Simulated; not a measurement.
# MoS$_{2}$: Wannier-function calculation

The run: Wannier-function calculation of MoS$_{2}$ (3 atoms in the cell). Method and program: DFT, PBE, plane waves, PAW, no spin polarisation.

The structure derives from an entry of the Crystallography Open Database. The geometry comes from this level: r2scan-rvv10. Figures and captions count atoms from 1; the log counts them from 0 in places.

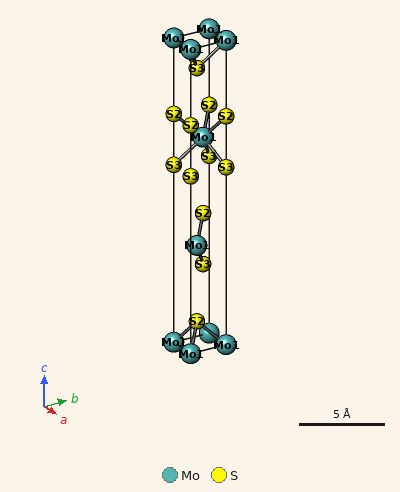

Fig. 1: The input geometry (ball-and-stick view of the cell 3 times as large as that of the calculation, set on its symmetry axes, seen slightly off an axis; atoms are numbered from 1 in the order of the input). An atom can appear more than once, as a periodic image.

Input:
```yaml
crystal:
  lattice:
    - [1.5875903418, 0.9165957112, 6.1939280997]
    - [-1.5875903418, 0.9165957112, 6.1939280997]
    - [0.0, -1.8331914224, 6.1939280997]
  atoms:
    - { symbol: Mo, position: [9.65174e-05, 9.65174e-05, 9.65174e-05] }
    - { symbol: S, position: [0.249790678, 0.249790678, 0.249790678] }
    - { symbol: S, position: [0.4171128046, 0.4171128046, 0.4171128046] }
kpoints:
  mp_grid: { grid: [8, 8, 8] }
  band_path:
    path:
      - [[0.0, 0.0, 0.0], [-0.5, -0.5, -0.5], [-0.5, -0.1812659676847, -0.8187340323153]]
      - [[-0.1812659676847, 0.1812659676847, -0.5], [3.902477779119e-16, -3.382617961661e-17, -0.5], [0.0, 0.0, 0.0], [4.802124408498e-16, 0.3406329838423, -0.3406329838423]]
      - [[-0.3406329838423, -3.568342832174e-17, -0.6593670161577], [-0.5, -3.284404867582e-17, -0.5], [0.0, 0.0, 0.0]]
    npoints: 10
hamiltonian:
  xc: pbe
scf:
  occupations: { method: fixed }
  n_extra_bands: 11
output:
  forces: false
  stress: false
  eigenvalues: true
  wannier:
    kmesh: [5, 5, 5]
    projections: [{ species: Mo, l: d, shell: 4 }, { species: S, l: p, shell: 3 }]
    minimise: true
    write_hr: true
    conv_tol: 1.0e-08
    max_iter: 1000
    disentanglement: { window: [0.78, 20.82], frozen_window: [4.78, 12.82] }
  write_density: true
  write_potential: true
  elf: true
  volumetric_format: npy
```

File wannier.win:
```
! dft wannier90 interface
! projections by site (counted from 0) and shell: 0 4D, 1 3P, 2 3P
! states of the run's bands (counted from 1): 1-22
num_bands = 22
num_wann  = 11
num_iter  = 2000
conv_tol = 1e-8
conv_window = 5
dis_win_min = 0.78
dis_win_max = 20.82
dis_froz_min = 4.78
dis_froz_max = 12.82
dis_num_iter = 10000
guiding_centres = true
write_hr = true

begin unit_cell_cart
Ang
       1.5875903417990644       0.9165957112005401             6.1939280997
      -1.5875903417990644       0.9165957112005401             6.1939280997
                      0.0      -1.8331914224010801             6.1939280997
end unit_cell_cart

begin atoms_frac
Mo                9.65174e-5               9.65174e-5               9.65174e-5
S                0.249790678              0.249790678              0.249790678
S               0.4171128046             0.4171128046             0.4171128046
end atoms_frac

mp_grid = 5 5 5
```

Run on 4 threads of AMD EPYC (Zen 5), 16 GiB of memory available, shared host.

Launched with:
```bash
dft run input.yaml --threads 4 --pin off --max-ram 3686MiB --backend cpu --events-out ev --progress --plain --runs-dir out
```

What the program printed:
```
basis.fft_grid_basis auto: the FFT boxes are laid along the combinations [[1, -1, 0], [0, 1, 0], [0, -1, 1]] of the cell's own vectors, 3.175, 6.460 and 3.175 Å long. The dense box has 24×45×24 points. Along the cell's own vectors, as sized, it would have 45×45×45, 3.52 times as many. Of the 6 symmetry operations that the crystal satisfies within crystal.symmetry.tolerance (time reversal apart; of a slab, those that keep its plane) the dense box along the cell's own vectors carries 6, and the one as laid loses 4 of those. basis.fft_grid_basis: typed keeps the cell's own vectors: state it where this run's energies or levels are differenced outside the engine with another run's, or held beside a run that keeps those vectors. Those combinations have planes normal to reciprocal vector 3, as the cell's own vectors have. Each planar average written beside output.write_density, output.write_potential has a row for each plane of the box: 24. The volumetric files lie along those combinations, not along the cell's own vectors: a cube or XSF file states them, and fields.json those of NumPy files.
scf.n_extra_bands = 11 over 13 filled bands (N_el = 26.0): the run solves 24 bands
Engine: dft, x86_64-unknown-linux-gnu
Pseudopotentials: kind: paw
Pseudopotential: Mo, paw, valence charge 14, recommended cutoff 420 eV (normal), Mo.paw
Pseudopotential: S, paw, valence charge 6, recommended cutoff 420 eV (normal), S.paw
Functional definition: PBE
  parameter kappa = 0.804
  parameter beta = 0.06672455060314922
  exchange = pbe_x(kappa = kappa, mu = beta*pi^2/3)
  correlation = pbe_c(beta = beta)
Crystal: 3 atoms, lattice volume = 54.080 Å³
Basis set: ecut = 420 eV, 1035 PW (Γ), FFT grids on a1−a2, a2, −a2+a3
Bands: 24, of which v1, the nominal top of the filled ones, is band 13 counted from 1 (12 counted from 0)
Symmetry: 6 space group operations
Space group: R3m (ITA 160), of the structure as read, at distance tolerance 3.8e-5 Å
k-points: 65 of 512 (time reversal used)
Non-local potential: Mo, projectors of the file, l = 0: 3, l = 1: 2, l = 2: 2, l = 3: 1
Non-local potential: S, projectors of the file, l = 0: 2, l = 1: 2, l = 2: 2
PAW form: soft (Blöchl's): semilocal exchange-correlation on the pseudo side does not see the compensation charge
PAW one-centre angular grid: Mo, 590 points (default); XC on 64 Gauss nodes
PAW one-centre angular grid: S, 110 points (default); XC on 64 Gauss nodes
Initial density: superposition of atomic densities (neutral atoms: chi_scale 0, normalization atom), corrected by the library's trained network
Initial wavefunctions: pseudopotential atomic-orbital guess
Functional: x = pbe(κ = 0.804, μ = 0.2195149727645171), c = pbe(β = 0.06672455060314922)
SCF iter   1: F=—  HF=-6762.770290 eV  |F-HF|=—  |Δ(HF+E_count)|=         —  Δρ=5.41e-3  dr2=3.77e-3  ethr=1.77e-3  ⟨swp⟩=4.9  Hψ=6688  notcnv=0  defer=580
preconditioner: auto → none  [insulator: Δε(μ)=1.046 eV  Ē_g=12.729 eV  n_scr=16 (ndim 8)  ℏωp=21.4 eV  f_vac=0.018  ε∞_Penn≈3.8]
SCF iter   2: F=—  HF=-6762.774626 eV  |F-HF|=—  |Δ(HF+E_count)|=   4.34e-3  Δρ=2.88e-3  dr2=1.81e-3  ethr=1.45e-5  ⟨swp⟩=2.3  Hψ=2761  notcnv=0  defer=585
SCF iter   3: F=—  HF=-6762.777394 eV  |F-HF|=—  |Δ(HF+E_count)|=   2.77e-3  Δρ=2.42e-3  dr2=8.50e-3  ethr=6.95e-6  ⟨swp⟩=2.4  Hψ=1969  notcnv=0  defer=585  recentre
SCF iter   4: F=—  HF=-6762.776564 eV  |F-HF|=—  |Δ(HF+E_count)|=   8.30e-4  Δρ=3.27e-4  dr2=7.89e-5  ethr=6.95e-6  ⟨swp⟩=2.0  Hψ=1701  notcnv=0  defer=585
SCF iter   5: F=—  HF=-6762.776570 eV  |F-HF|=—  |Δ(HF+E_count)|=   6.29e-6  Δρ=1.27e-4  dr2=2.27e-5  ethr=3.03e-7  ⟨swp⟩=2.0  Hψ=1580  notcnv=0  defer=447
SCF iter   6: F=—  HF=-6762.776567 eV  |F-HF|=—  |Δ(HF+E_count)|=   2.29e-6  Δρ=5.24e-5  dr2=9.53e-7  ethr=8.72e-8  ⟨swp⟩=2.2  Hψ=1343  notcnv=0  defer=447
SCF iter   7: F=-6762.776569 eV  HF=-6762.776568 eV  |F-HF|=1.45e-7  |Δ(HF+E_count)|=   9.49e-7  Δρ=1.53e-5  dr2=6.47e-8  ethr=3.85e-10  ⟨swp⟩=8.3  Hψ=8624  notcnv=0
SCF 1 converged in 7 iterations: F = -6762.776569 eV  dr2 = 6.47e-8
  greatest PAW one-centre occupation: 0.998 electrons in one spin orbital (limit 2), on the Mo atom at site 0 (counted from 0), in its partial waves of l = 0
```

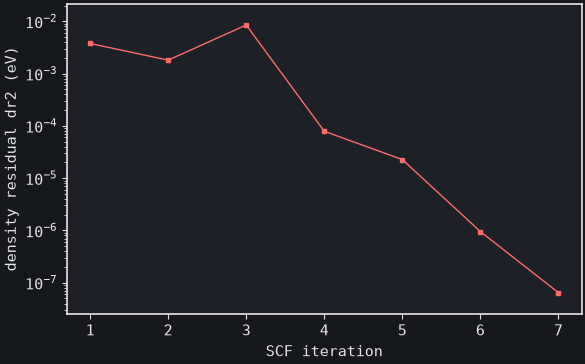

Fig. 2: Convergence of the self-consistent field: density residual dr2 against the SCF iteration. The residual comes down, with one marked jump up, by a factor of about 5, at step 3.

```
NSCF: frozen V_eff on 73 k-points
NSCF: frozen V_eff on 21 k-points
the Wannier pass solved 21 of the 125 points of its mesh, and has the states at the others by symmetry: states obtained by the crystal's operations at points that were solved too leave a residual of 4.02e-13 eV (read by the count's bands and the next), within 5.56e-6 eV
NSCF: frozen V_eff on 21 k-points
the Wannier pass solved 21 of the 125 points of its mesh, and has the states at the others by symmetry: states obtained by the crystal's operations at points that were solved too leave a residual of 3.44e-13 eV (read by the count's bands and the next), within 5.56e-6 eV
SCF converged after 7 iterations
Free energy (F): -6762.776569 eV
Harris-Foulkes:  -6762.776568 eV  (|F-HF|=1.45e-7)
Internal energy: -6762.776569 eV  (E = F + TS)
E sigma→0 (E₀):  -6762.776569 eV
Fermi energy:    10.781145 eV
--- Per-component energies (eV) ---
  E_band       = -160.224369
  E_kinetic    = 656.276946
  E_local      = -1998.909576  (includes V_loc(G=0)·N_el)
  E_nonlocal   = 199.211646
  E_hartree    = 770.873516
  E_xc         = -378.629682
  E_vxc        = -405.177272  (∫ρ·V_xc dr)
  E_paw        = -4401.551686  (= ΣΔE_a)
  E_vpaw       = -153.367547  (= ΣTr[D̂ρ^β])
  E_aug_tail   = 0.000042  (compensation charges beyond the density's cutoff)
  E_ewald      = -1610.047774
  E_smearing   = -0.000000  (= −TS)
  E_closure    = 0.000000  (closes the sum)
  Σ components = -6762.776569   (vs F -6762.776569, Δ=0.00e0)
--- Band table (eV; the first three rows and the last of 65) ---
  k-point 0: bands = ["-50.7694", "-24.9160", "-24.7006", "-24.7006", "-4.1974", "-2.5460", "3.9236", "7.4318", "7.4318", "8.5323", "8.5323", "9.5338", "9.6534", "12.8063", "12.8063", "13.1830", "13.1830", "16.2385", "18.8395", "19.2205", "20.8703", "20.8703", "22.6205", "22.6205"]
  k-point 1: bands = ["-50.7637", "-24.9047", "-24.7580", "-24.7136", "-3.9630", "-2.4718", "4.1924", "6.9582", "7.6736", "7.8060", "8.1850", "9.5445", "9.7846", "12.5277", "12.7568", "12.9432", "13.1784", "17.2298", "19.2749", "19.7146", "20.6766", "21.4031", "21.5451", "22.6076"]
  k-point 2: bands = ["-50.7500", "-24.8946", "-24.8773", "-24.7450", "-3.3412", "-2.2754", "4.6818", "6.1577", "6.7022", "7.5319", "8.2855", "9.1453", "9.2997", "12.0178", "12.5381", "13.3463", "13.7827", "18.0898", "18.9827", "19.6178", "20.4492", "21.4383", "22.8530", "22.9537"]
  k-point 64: bands = ["-50.7694", "-24.9161", "-24.7006", "-24.7006", "-3.9584", "-2.9452", "4.8823", "7.3521", "7.4176", "7.4176", "8.5596", "8.5596", "10.7811", "12.8953", "12.8953", "13.0584", "13.0584", "16.3563", "19.2974", "20.6790", "20.6790", "20.7639", "22.2282", "23.0232"]
Wannier search: line search 1 of at most 1000: gauge-dependent spread (as the search counts it) 0.9326638 Å², largest recent change 3.1e-1 Å² and fall left 1.7e-4 Å² against conv_tol 1.0e-8 Å², 0 stops escaped
WARN: [file] 120 periodic images of 120 elements of H(R) lie 4.88e-4 to 1.95e-3 Å beyond their element's nearest image, near the 9.77e-4 Å window within which an element is shared among its images; whether they share it moves the interpolated H(k) by 1.6e-2 eV (Frobenius norm, root mean square over the Brillouin zone); at the model's own mesh points H(k) does not change
```

File rho_z.tsv:
```
# z_ang	rho[e/angstrom^3]
# format = dft-planar-average/11
# lattice	1.587590342	0.916595711	6.193928100
# lattice	-1.587590342	0.916595711	6.193928100
# lattice	0.000000000	-1.833191422	6.193928100
# sites	3
# site	42	0.000000000	0.000000000	0.001793466
# site	16	0.000000000	0.000000000	4.641556499
# site	16	0.000000000	0.000000000	7.750700163
0.000000	7.180231e-1
0.269146	7.436489e-1
0.538293	7.433512e-1
0.807439	7.141356e-1
1.076586	6.609056e-1
1.345732	5.968849e-1
1.614879	5.367965e-1
1.884025	4.893932e-1
2.153172	4.550944e-1
2.422318	4.285220e-1
2.691465	4.040135e-1
2.960611	3.793015e-1
3.229758	3.538727e-1
3.498904	3.273379e-1
3.768051	3.004954e-1
4.037197	2.761129e-1
4.306343	2.604500e-1
4.575490	2.635675e-1
4.844636	2.943620e-1
5.113783	3.544617e-1
5.382929	4.360628e-1
5.652076	5.246545e-1
5.921222	6.058435e-1
6.190369	6.712500e-1
```

File v_z.tsv:
```
# z_ang	v_es[eV]	v_tot[eV]
# format = dft-planar-average/11
# xc	pbe
# density_cutoff_ev	1680
# datasets	Mo=:simpson_from_first_knot:soft	S=:simpson_from_first_knot:soft
# lattice	1.587590342	0.916595711	6.193928100
# lattice	-1.587590342	0.916595711	6.193928100
# lattice	0.000000000	-1.833191422	6.193928100
# sites	3
# site	42	0.000000000	0.000000000	0.001793466
# site	16	0.000000000	0.000000000	4.641556499
# site	16	0.000000000	0.000000000	7.750700163
0.000000	2.302389e0	-8.865774e0
0.269146	1.458955e0	-1.009542e1
0.538293	9.272827e-1	-1.096231e1
0.807439	7.123115e-1	-1.145897e1
1.076586	7.323092e-1	-1.162356e1
1.345732	9.394573e-1	-1.146394e1
1.614879	1.344226e0	-1.099071e1
1.884025	1.940216e0	-1.025206e1
2.153172	2.664827e0	-9.323750e0
2.422318	3.478066e0	-8.249595e0
2.691465	4.412837e0	-7.018261e0
2.960611	5.491352e0	-5.611019e0
3.229758	6.625560e0	-4.085575e0
3.498904	7.682881e0	-2.581496e0
3.768051	8.593354e0	-1.234053e0
4.037197	9.315548e0	-1.469536e-1
4.306343	9.726141e0	5.221548e-1
4.575490	9.653489e0	5.798545e-1
4.844636	9.051913e0	-3.730857e-2
5.113783	8.054804e0	-1.193108e0
5.382929	6.866829e0	-2.651586e0
5.652076	5.639467e0	-4.233491e0
5.921222	4.458799e0	-5.832002e0
6.190369	3.337560e0	-7.398902e0
```

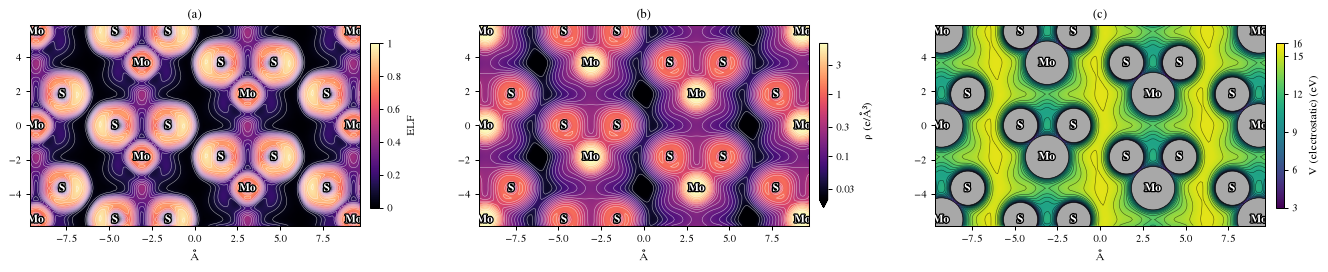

Fig. 3: (a) electron localisation function; (b) valence pseudo-density; (c) electrostatic potential energy of an electron on the (110) plane of the conventional cell. Grey discs, where drawn, cover atomic cores. Atoms in the plane: Mo and S. Mo–S (2.40 Å): ρ is about 0.61 e/Å³ halfway; the ELF is about 0.45 at the midpoint. Away from the nuclei the density in this plane falls to 0.01 e/Å³ at its lowest. The strong features right at Mo lie inside the PAW spheres (semicore, d or f shells) and say nothing about bonding. Outside the cores the potential energy rises away from the atoms and is highest about 2.3 Å from the nearest atoms; outside the discs it spans about 12 eV, and its zero is arbitrary. In a PAW calculation such maps are meaningful between the atoms, not at the nuclei.

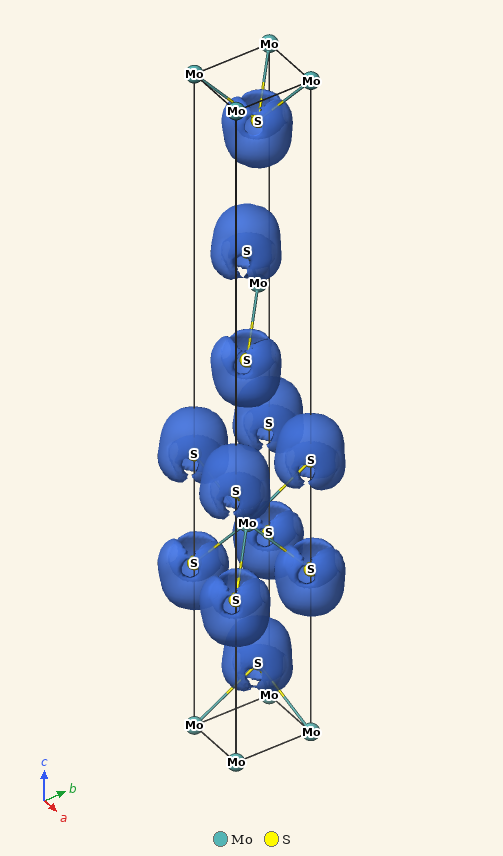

Fig. 4: Isosurface of the electron localisation function at 0.8 (blue), seen at an oblique angle. Only the valence region is drawn (cores and ρ < 0.01 e/Å³ removed). Sticks mark near contacts. The outline is the cell set on symmetry axes. Profiles from the grid: Mo–S (2.40 Å): the ELF is about 0.45 at the midpoint.

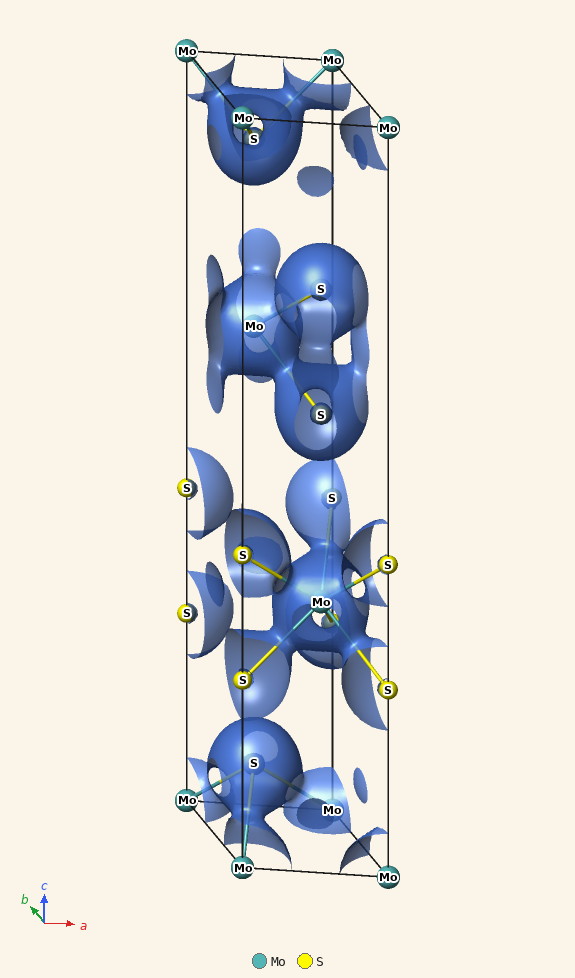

Fig. 5: Isosurface of the valence electron density at 0.5 e/Å³ (blue), seen at an oblique angle. Sticks mark near contacts. The outline is the cell set on symmetry axes. At this value the density is joined into sheets; it holds about 70 % of the electrons treated as valence (semicore included). On the grid the lowest density along these lines, outside the cores, is 0.61 e/Å³ (Mo–S, 2.40 Å).

Summary:

```csv
quantity,value
outcome,converged
space group (tolerance 0.01 Å),R3m (160)
electrons treated,26
free energy,−6762.7766 eV
total spread of the Wannier functions,16.705 Å²
Fermi energy,10.781 eV
gap on the k-point mesh,1.04 eV
wall time,2.1 s (CPU time 7.1 s)
peak memory,0.47 GiB
```

Notes:

Settings chosen away from the usual ones: mesh.
